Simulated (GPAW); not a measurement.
# CdS (Hawleyite): what the settings do to the optical spectrum

Aim: to see which settings the spectrum of CdS (Hawleyite) depends on, and what each costs.

Main program and level: GPAW 26.7.0; DFT, PBE, plane-wave PAW (GPAW data sets), scalar-relativistic, RPA, optical limit.

## Step 1: The structure

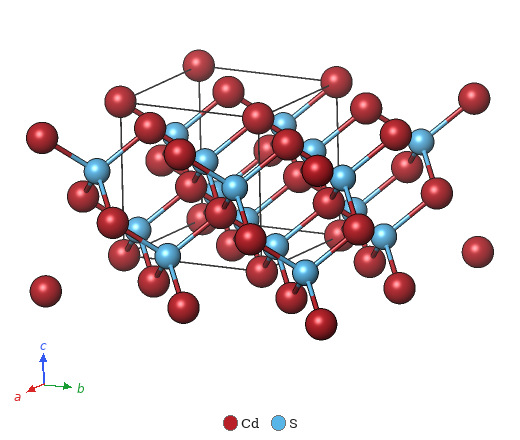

Start, viewed slightly off an axis; cadmium red, sulfur blue. 2×2×1 cells are drawn. This picture shows the conventional cell, with its axes. Bonds to atoms that aren't drawn are left out. Some periodic images of atoms are drawn too.

## Step 2: Ground state

First the ground state: is it a metal or has it a gap?

This step: DFT, PBE, plane-wave PAW (GPAW data sets), scalar-relativistic, ground state (GPAW 26.7.0).

File gs.py:

```python
from ase import Atoms
from ase.dft.bandgap import bandgap
from gpaw import GPAW, PW, FermiDirac

atoms = Atoms(['Cd', 'S'],
              cell=[[0.000000000000, 2.916500000000, 2.916500000000],
                    [2.916500000000, 0.000000000000, 2.916500000000],
                    [2.916500000000, 2.916500000000, 0.000000000000]],
              scaled_positions=[[0.000000000000, 0.000000000000, 0.000000000000],
                                [0.750000000000, 0.750000000000, 0.750000000000]],
              pbc=[True, True, True])
atoms.calc = GPAW(mode=PW(500), xc='PBE', kpts={'size': (7, 7, 7), 'gamma': True},
                  occupations=FermiDirac(0.05), maxiter=150, txt='gs.txt')
print('energy (eV)', atoms.get_potential_energy())
print('Fermi level (eV)', atoms.calc.get_fermi_level())
print('valence electrons', atoms.calc.get_number_of_electrons())
print('gap (eV)', bandgap(atoms.calc, output=None)[0])
print('direct gap (eV)', bandgap(atoms.calc, direct=True, output=None)[0])
atoms.calc.write('gs.gpw')
```

The run is started by

```sh
$ OMP_NUM_THREADS=1 python gs.py
```

Numbers of over 12 decimals in the logs are rounded to 6 here.

The program printed:

```text
__  _  _
 | _ |_)|_||  |
 |__||  | ||/\| - 26.7.0

Versions:
  Python: 3.12.14
  ASE:    3.29.0
  Numpy:  2.5.5
  Scipy:  1.18.1
  Libxc:  7.0.0

Input parameters:
  mode=PW(ecut=500.0),
  kpts=MonkhorstPack(size=(7, 7, 7), gamma=True),
  maxiter=150,
  occupations=Occupations(name='fermi-dirac', width=0.05, fixmagmom=False),
  xc=XC(name='PBE')

Diagonalizing LCAO Hamiltonian
Converting LCAO to pw mode

[...]
|          1 |        -4.089 |     2.000 |
|          2 |        -4.089 |     2.000 |
[...]
|         11 |        10.092 |     0.000 |
|         12 |        10.092 |     0.000 |

Gap: 1.127 eV
Transition (v -> c):
  (s=0, k=0, n=8, [0.00, 0.00, 0.00]) -> (s=0, k=0, n=9, [0.00, 0.00, 0.00])
No difference between direct/indirect transitions

--- standard output ---
energy (eV) -6.317630
Fermi level (eV) 4.198493
valence electrons 18.0
gap (eV) 1.127277
direct gap (eV) 1.127277
[key lines of the parts left out:]
Converged in 8 steps
Free energy:      -6.317630
dipole moment: (-16.474158, -16.474158, -16.474158)  # |e|*Ang
```

Elapsed: 8.1 s, on 1 thread of Arm Neoverse V1, shared host; peak memory 0.14 GiB.

Numbers from this step:

| Item | Value |
| --- | --- |
| energy | -6.318 eV |
| Fermi energy | 4.198 eV |
| gap on the k-mesh | 1.127 eV |
| direct gap on the mesh | 1.127 eV |
| electrons | 18 |

There is a gap, 1.13 eV on this mesh (points off the mesh can give less), so no carriers' term is needed.

## Step 3: Bands for the response

The response needs many more empty bands than the density does.

This step: DFT, PBE, plane-wave PAW (GPAW data sets), scalar-relativistic, bands at fixed density (GPAW 26.7.0).

File nscf.py:

```python
from ase.dft.bandgap import bandgap
from gpaw import GPAW, FermiDirac

calc = GPAW('gs.gpw').fixed_density(kpts={'size': (10, 10, 10), 'gamma': True}, nbands=41, convergence={'bands': 35},
                                    occupations=FermiDirac(0.001), txt='nscf.txt')
print('gap (eV)', bandgap(calc, output=None)[0])
print('direct gap (eV)', bandgap(calc, direct=True, output=None)[0])
print('top band over the Fermi level (eV)', min(calc.get_eigenvalues(kpt=k)[34] for k in range(len(calc.get_ibz_k_points()))) - calc.get_fermi_level())
calc.write('full.gpw', mode='all')
```

The run is started by

```sh
$ OMP_NUM_THREADS=1 python nscf.py
```

The program printed:

```text
Diagonalizing LCAO Hamiltonian
Converting LCAO to pw mode
convergence criteria:
- Maximum integral of absolute [eigenst]ate change: 4e-08 eV^2 / valence electron
maximum number of iterations: 150

SCF iterations
|iter     |      energy | eigst |  dens |
|iter:   1||             | +3.57 |       |
|iter:   2||             | +2.03 |       |
|iter:   3||             | +1.00 |       |
[...]
|iter:  14||             | -6.70 |       |
|iter:  15||             | -7.26 |       |
|iter:  16||             | -7.69c|       |
SCF steps: 16
  __  _  _
 | _ |_)|_||  |
 |__||  | ||/\| - 26.7.0

Versions:
  Python: 3.12.14
  ASE:    3.29.0
  Numpy:  2.5.5
  Scipy:  1.18.1
  Libxc:  7.0.0

Input parameters:
  mode=PW(ecut=500.0),
  convergence={'bands': 35},
  gpts=array([24, 24, 24]),
  kpts=MonkhorstPack(size=(10, 10, 10), gamma=True),
  maxiter=150,
  nbands=41,
  occupations=Occupations(name='fermi-dirac', width=0.001, fixmagmom=False),
  parallel={},
  xc=XC(name='PBE')

--- standard output ---
gap (eV) 1.127277
direct gap (eV) 1.127277
top band over the Fermi level (eV) 31.197092
```

Run time: 82 s. Hardware: 1 thread; peak memory 0.2 GiB.

## Step 4: Dielectric function, RPA

Transitions between filled and empty bands, summed over the zone, give the optical response, so mesh, band count and broadening shape it.

The induced potential is part of this response.

This step: DFT, PBE, plane-wave PAW (GPAW data sets), scalar-relativistic, RPA, optical limit (GPAW 26.7.0).

File df.py:

```python
from gpaw.response.df import DielectricFunction

df = DielectricFunction('full.gpw', frequencies={'type': 'nonlinear', 'domega0': 0.03, 'omega2': 8},
                        ecut=60,
                        eta=0.1,
                        nbands=35,
                        txt='df.txt')
for direction in ['x']:
    df.get_dielectric_function(xc='RPA', direction=direction, filename=f'df_{direction}.csv')
```

The run is started by

```sh
$ OMP_NUM_THREADS=1 python df.py
```

The program printed:

```text
Using integrator: PointIntegrator
NonLinearFrequencyDescriptor(from 0.000 to 49.462 eV, 464 points)
Nonperiodic BCs:  [False False False]
Using integrator: PointIntegrator
NonLinearFrequencyDescriptor(from 0.000 to 49.462 eV, 464 points)
Nonperiodic BCs:  [False False False]

Calculating chi0 body with:
    Ground state adapter containing:
    Number of spins: 1
    Number of kpoints: 1000
    Number of irreducible kpoints: 47
    Number of completely occupied states: 9
    Number of partially occupied states: 9

    Linear response parametrization:
    q_c: [0.0, 0.0, 0.0]
[...]
Calculating chi0 optical extensions with:
    Ground state adapter containing:
    Number of spins: 1
    Number of kpoints: 1000
    Number of irreducible kpoints: 47
    Number of completely occupied states: 9
    Number of partially occupied states: 9

    Linear response parametrization:
    Number of frequency points: 464
    Planewave cutoff: 60.0
    Number of bands: 35
    Number of planewaves: 59
    Broadening (eta): 0.1
Integrating chi0 head and wings.

Symmetries of q_c:
    Direct symmetries (Uq -> q): 24
    Indirect symmetries (TUq -> q): 24
In total 48 allowed symmetries.

47 groups of equivalent kpoints. 95.3% reduction.

Integral kind: spectral function wings
```

Wall time 10 s (1 thread); peak memory 0.29 GiB.

Numbers from this step:

| Item | Value |
| --- | --- |
| electronic dielectric constant ε∞, mean over x, y and z (by symmetry where fewer were run) | 5.927 |

The Im ε, E ∥ x has structure finer than the step of the table below, so its rows give means over 2 eV, whole bins alone (the curve runs from 0 to 21.9 eV). Peaks (eV: height): 1.8: 3.21, 3.3: 3.29, 3.8: 6.04, 4.2: 6.05, 5.2: 5.43, 6.0: 7.13, 7.6: 5.92.

Sum at mesh points, not converged in k; values under the direct gap are tails of Lorentzian lines. Im ε, E ∥ x against photon energy; means over each step:

| photon energy (eV) | Im ε, E ∥ x |
| --- | --- |
| 2 | 1.56 |
| 4 | 3.89 |
| 6 | 5.33 |
| 8 | 4.54 |
| 10 | 1.84 |
| 12 | 1.30 |
| 14 | 0.918 |
| 16 | 0.571 |
| 18 | 0.517 |
| 20 | 0.466 |

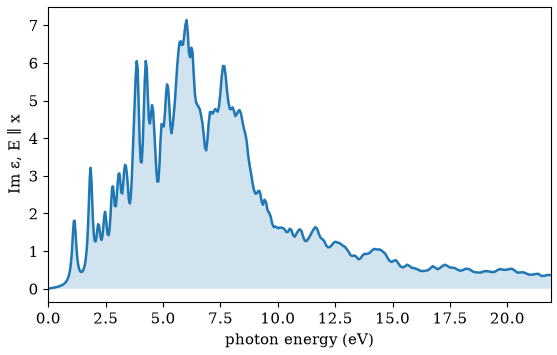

Im ε, E ∥ x, plotted against photon energy.

## Step 5: ALDA kernel

The adiabatic LDA kernel adds short-range exchange and correlation to the response; in crystals it binds no excitons.

This step: DFT, PBE, plane-wave PAW (GPAW data sets), scalar-relativistic, linear-response TDDFT with the ALDA kernel, optical limit (GPAW 26.7.0).

Changes to df.py since step 4:

```diff
@@ -8,2 +8,2 @@
 for direction in ['x']:
-    df.get_dielectric_function(xc='RPA', direction=direction, filename=f'df_{direction}.csv')
+    df.get_dielectric_function(xc='ALDA', direction=direction, filename=f'df_{direction}.csv')
```

The run is started by

```sh
$ OMP_NUM_THREADS=1 python df.py
```

The program printed:

```text
Using integrator: PointIntegrator
NonLinearFrequencyDescriptor(from 0.000 to 49.462 eV, 464 points)
Nonperiodic BCs:  [False False False]
Using integrator: PointIntegrator
NonLinearFrequencyDescriptor(from 0.000 to 49.462 eV, 464 points)
Nonperiodic BCs:  [False False False]

Calculating chi0 body with:
    Ground state adapter containing:
    Number of spins: 1
    Number of kpoints: 1000
    Number of irreducible kpoints: 47
    Number of completely occupied states: 9
    Number of partially occupied states: 9

    Linear response parametrization:
    q_c: [0.0, 0.0, 0.0]
[...]
Calculating chi0 optical extensions with:
    Ground state adapter containing:
    Number of spins: 1
    Number of kpoints: 1000
    Number of irreducible kpoints: 47
    Number of completely occupied states: 9
    Number of partially occupied states: 9

    Linear response parametrization:
    Number of frequency points: 464
    Planewave cutoff: 60.0
    Number of bands: 35
    Number of planewaves: 59
    Broadening (eta): 0.1
Integrating chi0 head and wings.

Symmetries of q_c:
    Direct symmetries (Uq -> q): 24
    Indirect symmetries (TUq -> q): 24
In total 48 allowed symmetries.

47 groups of equivalent kpoints. 95.3% reduction.

Integral kind: spectral function wings
```

Wall time 12 s (1 thread); peak memory 0.65 GiB.

Read-outs, printed or worked out from the files:

```
electronic dielectric constant ε∞, mean over x, y and z (by symmetry where fewer were run) : 6.196
```

The Im ε has structure finer than the step of the table below, so its rows give means over 1 eV, whole bins alone (the curve runs from 0 to 21.9 eV). Peaks (eV: height): base run 1.8: 3.21, 3.3: 3.29, 3.8: 6.04, 4.2: 6.05, 5.2: 5.43, 6.0: 7.13, 7.6: 5.92; ALDA kernel 1.8: 3.40, 3.3: 3.62, 3.8: 6.71, 4.2: 6.68, 5.2: 5.89, 6.0: 7.26, 7.6: 6.13.

The runs together. Im ε against photon energy; means over each step:

| photon energy (eV) | base run | ALDA kernel |
| --- | --- | --- |
| 1 | 0.602 | 0.626 |
| 2 | 1.60 | 1.72 |
| 3 | 2.49 | 2.75 |
| 4 | 4.41 | 4.88 |
| 5 | 4.28 | 4.61 |
| 6 | 6.14 | 6.34 |
| 7 | 4.52 | 4.70 |
| 8 | 4.99 | 5.10 |
| 9 | 2.92 | 2.88 |
| 10 | 1.70 | 1.73 |
| 11 | 1.44 | 1.51 |
| 12 | 1.32 | 1.37 |
| 13 | 1.04 | 1.01 |
| 14 | 0.957 | 0.973 |
| 15 | 0.761 | 0.741 |
| 16 | 0.537 | 0.533 |
| 17 | 0.569 | 0.577 |
| 18 | 0.517 | 0.511 |
| 19 | 0.449 | 0.445 |
| 20 | 0.498 | 0.506 |
| 21 | 0.396 | 0.394 |

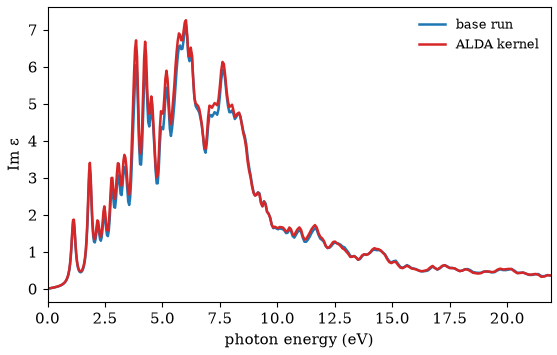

Im ε against photon energy.

ε∞ goes from 5.93 to 6.20, at about the same cost with the bands' step included (this step alone took 12 s, against 10 s).

## Step 6: Outcome

- electronic dielectric constant ε∞, mean over x, y and z (by symmetry where fewer were run) (RPA): 5.93

ε∞ moves in “ALDA kernel” (+5 %). On the mesh the gap is 1.13 eV and the least direct gap 1.13 eV. In the base spectrum excitons and phonon-assisted transitions are missing; PBE gaps are as a rule too small, which pulls the onset down and ε∞ up. In this version of GPAW the matrix elements of the optical limit are incomplete, which can lower ε − 1 by up to a tenth where first-row anions or d states rule, and shift it by more in d metals. In the base run the sum runs over mesh points 0.19 Å⁻¹ apart with no interpolation, so peaks are partly noise of the mesh; over so small a direct gap single mesh points weigh heavily, so ε∞, n and their changes from run to run can be far off.

[Machine, clock and banner lines and Python warnings are left out of the logs.]

[Logs are printed without paths, hosts, clocks, repeated set-up lines and the standing remarks that a program may print on its own settings, such as how far it seeks lower states.]

[Hosts, paths, dates, database ids (printed as entryN), source tags and the programs' standing remarks are cut or masked in the printed files.]
